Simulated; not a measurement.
# Atoms in ScAs

ScAs in the cubic space group Fm3̄m, with a = 5.354 Å. Cell and atoms were relaxed with LDA.

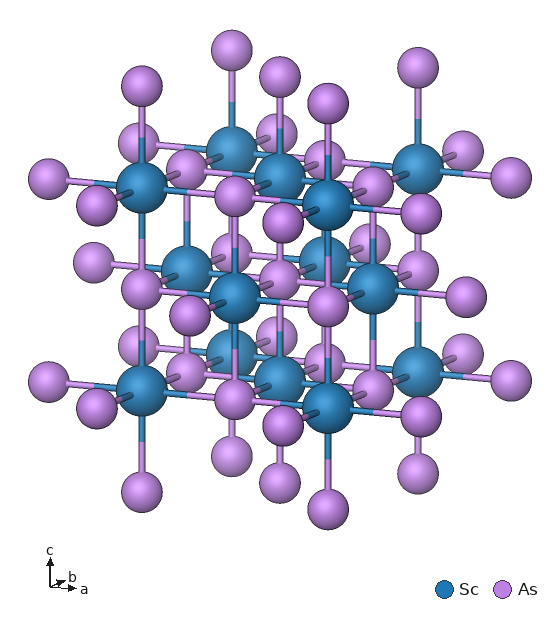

Atoms beyond the cell are drawn where they complete the neighbours of those inside.

## Read from the plot

1. How many As atoms surround each Sc, and how are they arranged?
2. And seen from As: to which atoms is it bound?
3. Which formula do these two numbers give?

## Answers

1. Six As, at the corners of a regular octahedron, 2.68 Å away.
2. To six Sc.
3. Each Sc has 6 bonds to As and each As has 6 to Sc, so there is 6/6 = 1 As for each Sc: ScAs.

Measured cost: 10 s on 4 threads of Arm Neoverse N1, shared host (cell relaxation, LDA, ScAs, 2 atoms, k-mesh 12×12×12, cutoff 420 eV).
